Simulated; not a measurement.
# PbF₂: from ε₂ to the dielectric constant ε∞

Fluorocronite (PbF₂), cubic, space group Fm3̄m (No. 225); a = 5.927 Å. The program computed the response with PBE, for independent particles, on a mesh of 10 × 10 × 10 k-points, with Gaussian lines of 0.25 eV full width.

By the Kramers–Kronig relation, ε₂ at all energies fixes ε₁ at zero, which with the ions held still is ε∞.

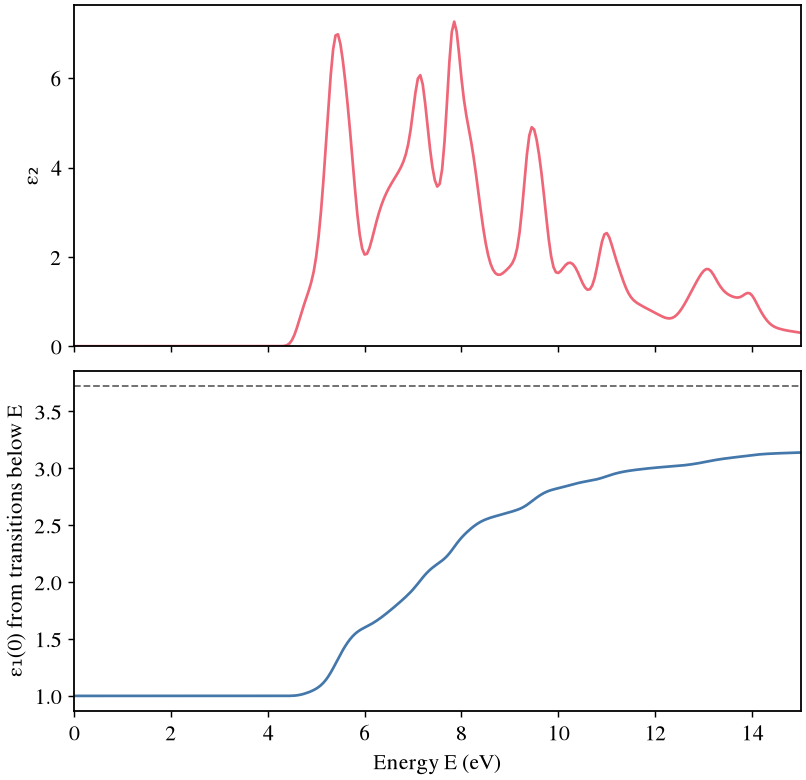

The lower curve adds up the transitions by ε₁(0) = 1 + (2/π) ∫ ε₂(E)/E dE, from zero to the energy on the axis. The dashed line marks where the run's own curve of ε₁ starts, 3.72. Half of what exceeds 1 is reached at 7.9 eV; transitions above 10 eV add 0.90. The integral ends at 3.14; the missing 0.58 belongs to transitions beyond the plot. Weighted with E instead of 1/E, the same integral counts electrons: up to 15 eV it comes to 5.2 electrons for each PbF₂.

Without local fields ε∞ as a rule comes out larger than with them. The attraction between electron and hole is left out; with a gap this wide it binds excitons that shape the first part of a measured spectrum. Since PBE tends to underestimate gaps, a measured ε∞ is probably lower. Spin–orbit coupling, sizeable for Pb, isn't included.

Run time: 6.1 s on 4 threads of Arm Neoverse V1, shared host (SCF and optical response, PBE, PbF2, 3 atoms, k-mesh 7×7×7, cutoff 420 eV, dense mesh 10×10×10).
